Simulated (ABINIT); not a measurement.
# BeS (F-43m): G0W0 in ABINIT against the exchange cutoff, part 2 of 2

Aim: move the exchange cutoff of a G0W0 run on BeS (F-43m) over a wide range.

ABINIT 10.8.3; PBE and many-body steps on it, plane waves. Known limits of the many-body steps: not at the basis limit; coarse k mesh.

So far. Step 2 (Screening, 4×4×4 mesh, 26 bands, screening to 130.6 eV): Local fields lower ε∞ by 14 %. On a Γ-centred mesh this coarse the value itself is usually too large, while a short band sum pulls it down.

The database entry behind the starting cell differs from later determinations by our own check (0.1 to 0.3 % short, probably kX units), so it need not match the best structure at ambient conditions.

## (5) 15.2 Ha

Level of this step: G0W0 on PBE, plane waves, norm-conserving pseudopotentials (ABINIT).

The self-energy is evaluated for the states that the input lists, and the levels follow from it, in one-shot runs by the linearised quasiparticle equation.

run.abi reads:

```
acell 3*1.0 Angstrom
rprim 
  0.000000000000 2.425000000000 2.425000000000
  2.425000000000 -0.000000000000 2.425000000000
  2.425000000000 2.425000000000 -0.000000000000
ntypat 2
znucl 4 16
natom 2
typat 1 2
xred 
  0.000000000000 0.000000000000 0.000000000000
  0.250000000000 0.250000000000 0.250000000000
pp_dirpath "pseudos"
pseudos "Be.upf, S.upf"
ecut 38
ngkpt 4 4 4
nshiftk 1
shiftk 0 0 0
kptopt 1
chksymbreak 0
istwfk *1
occopt 1
irdwfk 1
optdriver 4
nband 26
gwcalctyp 0
ecutsigx 15.2
symsigma 1
nkptgw 2
kptgw 
  0.0000000000 0.0000000000 0.0000000000
  0.5000000000 0.5000000000 0.0000000000
bdgw 
  3 8
  4 7
ecuteps 4.8
irdscr 1
ppmodel 1
indata_prefix "in"
outdata_prefix "out"
tmpdata_prefix "tmp"
```

Started as:

```console
$ OMP_NUM_THREADS=1 mpirun -n 4 abinit run.abi > log
```

Output:

```text
.Version 10.8.3 of ABINIT. v10.8.2 released Aug 2026.

 Symmetries : space group F-4 3 m (#216); Bravais cF (face-center cubic)
[... echo of the input left out ...]
== DATASET  1 ==================================================================
-   mpi_nproc: 4, omp_nthreads: 1 (-1 if OMP is not activated)

--- !DatasetInfo
iteration_state: {dtset: 1, }
dimensions: {natom: 2, nkpt: 8, mband: 26, nsppol: 1, nspinor: 1, nspden: 1, mpw: 2180, }
cutoff_energies: {ecut:  38.0, pawecutdg:  -1.0, }
[...]
Band     E0 <VxcDFT>   SigX SigC(E0)      Z dSigC/dE  Sig(E)    E-E0       E
[...]
6   6.935  -9.342  -5.021  -3.438   0.828  -0.208  -8.611   0.731   7.666
        7   8.740 -10.497  -5.629  -3.552   0.822  -0.217  -9.416   1.081   9.821

== END DATASET(S) ==============================================================
================================================================================

 -outvars: echo values of variables after computation  --------
           etotal      0.0000000000E+00
            nband          26
             nkpt           8
          spgroup         216
 [... the other variables as echoed above ...]

 Calculation completed.
```

Run time: 2.5 s. Hardware: 4 MPI ranks of Arm Neoverse V1, shared host; peak memory 0.1 GiB.

This step gave:

```yaml
g0w0_gap_on_the_points_computed: 4.398 eV
starting_gap_on_the_mesh: 3.113 eV
k_of_the_valence_top: 0, 0, 0
k_of_the_conduction_bottom: 0.5, 0.5, 0
least_direct_g0w0_gap_on_the_computed_points: 7.251 eV
```

The gap on the mesh goes from 3.11 eV to 4.40 eV, a correction of +1.28 eV.

## (6) 26.6 Ha

Changes to run.abi since step 5:

```diff
@@ -26,3 +26,3 @@
 gwcalctyp 0
-ecutsigx 15.2
+ecutsigx 26.6
 symsigma 1
```

Output:

```text
.Version 10.8.3 of ABINIT. v10.8.2 released Aug 2026.

 Symmetries : space group F-4 3 m (#216); Bravais cF (face-center cubic)
[... echo of the input left out ...]
== DATASET  1 ==================================================================
-   mpi_nproc: 4, omp_nthreads: 1 (-1 if OMP is not activated)

--- !DatasetInfo
iteration_state: {dtset: 1, }
dimensions: {natom: 2, nkpt: 8, mband: 26, nsppol: 1, nspinor: 1, nspden: 1, mpw: 2180, }
cutoff_energies: {ecut:  38.0, pawecutdg:  -1.0, }
[...]
Band     E0 <VxcDFT>   SigX SigC(E0)      Z dSigC/dE  Sig(E)    E-E0       E
[...]
6   6.935  -9.342  -5.026  -3.438   0.828  -0.208  -8.615   0.727   7.662
        7   8.740 -10.497  -5.681  -3.552   0.822  -0.217  -9.458   1.039   9.779

== END DATASET(S) ==============================================================
================================================================================

 -outvars: echo values of variables after computation  --------
           etotal      0.0000000000E+00
            nband          26
             nkpt           8
          spgroup         216
 [... the other variables as echoed above ...]

 Calculation completed.
```

Wall time 2.5 s (4 MPI ranks); peak memory 0.11 GiB; 9.8 s of CPU time.

Numbers from this step:

```
G0W0 gap on the points computed              : 4.396 eV
starting gap on the mesh                     : 3.113 eV
k of the valence top                         : 0, 0, 0
k of the conduction bottom                   : 0.5, 0.5, 0
least direct G0W0 gap on the computed points : 7.25 eV
```

Against the run before, the gap moves by −0.002 eV.

## (7) 38 Ha

Changes to run.abi since step 6:

```diff
@@ -26,3 +26,3 @@
 gwcalctyp 0
-ecutsigx 26.6
+ecutsigx 38
 symsigma 1
```

Output:

```text
.Version 10.8.3 of ABINIT. v10.8.2 released Aug 2026.

 Symmetries : space group F-4 3 m (#216); Bravais cF (face-center cubic)
[... echo of the input left out ...]
== DATASET  1 ==================================================================
-   mpi_nproc: 4, omp_nthreads: 1 (-1 if OMP is not activated)

--- !DatasetInfo
iteration_state: {dtset: 1, }
dimensions: {natom: 2, nkpt: 8, mband: 26, nsppol: 1, nspinor: 1, nspden: 1, mpw: 2180, }
cutoff_energies: {ecut:  38.0, pawecutdg:  -1.0, }
[...]
Band     E0 <VxcDFT>   SigX SigC(E0)      Z dSigC/dE  Sig(E)    E-E0       E
[...]
6   6.935  -9.342  -5.026  -3.438   0.828  -0.208  -8.616   0.726   7.662
        7   8.740 -10.497  -5.690  -3.552   0.822  -0.217  -9.465   1.032   9.772

== END DATASET(S) ==============================================================
================================================================================

 -outvars: echo values of variables after computation  --------
           etotal      0.0000000000E+00
            nband          26
             nkpt           8
          spgroup         216
 [... the other variables as echoed above ...]

 Calculation completed.
```

The job ended after 2.5 s (4 MPI ranks; peak memory 0.11 GiB; 9.9 s of CPU time).

This step gave:

* G0W0 gap on the points computed: 4.396 eV
* starting gap on the mesh: 3.113 eV
* k of the valence top: 0, 0, 0
* k of the conduction bottom: 0.5, 0.5, 0
* least direct G0W0 gap on the computed points: 7.251 eV

Against the run before, the gap moves by +0.000 eV.

## (8) The runs together

Times are wall times on 4 MPI ranks of Arm Neoverse V1, shared host, good to a factor of about two. A run's time includes the screening step that it read.

| run | mesh | bands | screening cutoff (eV) | DFT gap (eV) | gap on the mesh (eV) | direct (eV) | ε∞ used | time |
| --- | --- | --- | --- | --- | --- | --- | --- | --- |
| 3.8 Ha | 4×4×4 | 26 | 130.6 | 3.113 | 4.300 | 7.196 | 5.73 | 5.3 s |
| 7.6 Ha | 4×4×4 | 26 | 130.6 | 3.113 | 4.405 | 7.253 | 5.73 | 5.6 s |
| 15.2 Ha | 4×4×4 | 26 | 130.6 | 3.113 | 4.398 | 7.251 | 5.73 | 5.6 s |
| 26.6 Ha | 4×4×4 | 26 | 130.6 | 3.113 | 4.396 | 7.250 | 5.73 | 5.7 s |
| 38 Ha | 4×4×4 | 26 | 130.6 | 3.113 | 4.396 | 7.251 | 5.73 | 5.7 s |

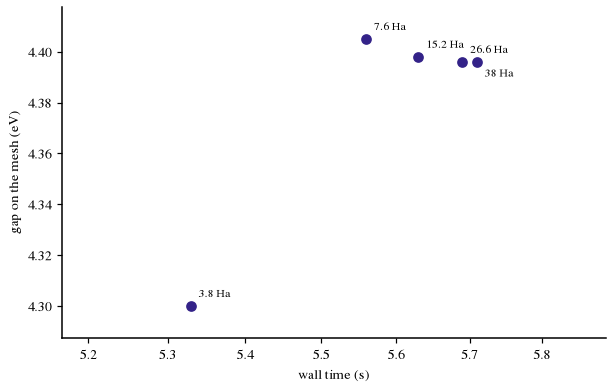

Result against wall time.

## (9) Results

```json
{
 "3.8 Ha": "4.300 eV",
 "7.6 Ha": "4.405 eV",
 "15.2 Ha": "4.398 eV",
 "26.6 Ha": "4.396 eV",
 "38 Ha": "4.396 eV",
 "known limits": "not at the basis limit; coarse k mesh"
}
```

The setting moved: exchange cutoff. From 3.8 Ha to 38 Ha the gap moves by +0.10 eV. It holds to 0.03 eV from 7.6 Ha on. Bands and screening cutoff are coupled, so a series along one setting does not show full convergence. Below the screening cutoff the correlation part is cut too. Bands and cutoff are finite, so the gap is not at the basis limit. The miss can reach some tenths of an eV and take either sign; the mesh is an error of its own. In the G0W0 runs levels were corrected at 2 k points alone, so a gap called «on the mesh» is the least over those, and an edge elsewhere would be missed. The 4×4×4 mesh is coarse for this cell, which bears on the long-range parts of exchange and screening.

[Paths, hosts, dates, memory and timing lines, banners, echoed tables and standing remarks are left out of the program output.]

[Logs are printed without paths, hosts, clocks, repeated set-up lines and the standing remarks that a program may print on its own settings, such as how far it seeks lower states.]

[Runs of the session that timed out or met a known fault of the program may be left out.]

[Hosts, paths, dates, database ids (printed as entryN), source tags and the programs' standing remarks are cut or masked in the printed files.]

[G0W0 gaps are taken among the corrected bands and points alone; a level outside them can change the order at an edge.]

[Where the unnamed code stands beside ABINIT at settings called matched, ABINIT's density can come from a denser mesh and the files from another edition; pairs whose starting gaps differed by over 0.03 eV were left out, so agreement reads better than it is.]
